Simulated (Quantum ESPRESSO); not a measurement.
# The crystal structure of ZrSiO₄

Zircon (ZrSiO₄) in the tetragonal space group I4₁/amd, with a = 6.671 Å and c = 6.019 Å. Cell and atoms were relaxed with PBE in Quantum ESPRESSO.

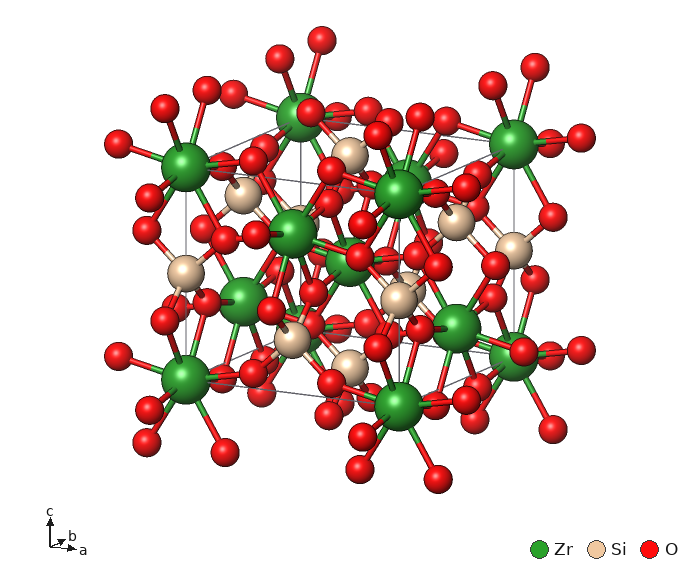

Thin lines mark the conventional cell. Atoms beyond the cell are drawn where they complete the neighbours of those inside.

Around each Zr lie eight O, four at 2.15 Å and four at 2.28 Å. Around each Si lie four O, 1.64 Å away. Each O is bound to one Si and two Zr. Taken together, the bonds run through the whole crystal in three dimensions.

The conventional cell holds 4 formula units in 267.9 Å³, which makes a density of 4.54 g/cm³. The relaxed cell's volume is 2.4 % larger than the measured one.

The run (Quantum ESPRESSO's pw.x, cell relaxation, PBE, ZrSiO4, 12 atoms, k-mesh 6×6×6, cutoff 1142.9 eV) took 8.8 min on 4 MPI ranks of Arm Neoverse V2, shared host.

[This study's Quantum ESPRESSO runs used version 7.5.]
